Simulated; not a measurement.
# How CuCl refracts light

Nantokite (CuCl), space group F4̄3m (No. 216); a = 5.406 Å. The run used r²SCAN, for independent particles, on a mesh of 12 × 12 × 12 k-points with the bands interpolated in between, with Gaussian lines of 0.17 eV full width. The curves follow from the dielectric function.

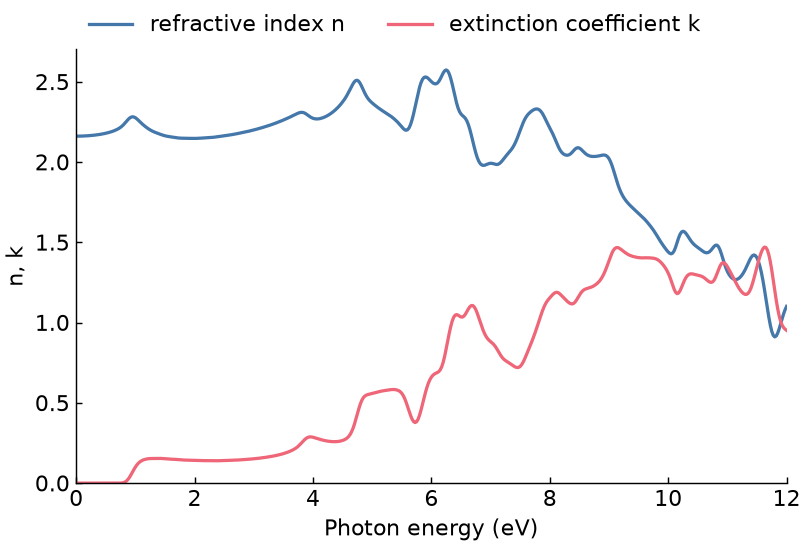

Excitons are missing, so measured absorption is stronger near its onset. Local fields are left out too. r²SCAN as a rule gives too small a gap, so direct absorption probably starts at a higher energy in the real crystal.

Unless a measurement is named, the values are calculated.

Measured cost: 28 s on 4 threads of Arm Neoverse N1, shared host (SCF, optical response and bands, r2SCAN, CuCl, 2 atoms, k-mesh 7×7×7, cutoff 500 eV, dense mesh 12×12×12).
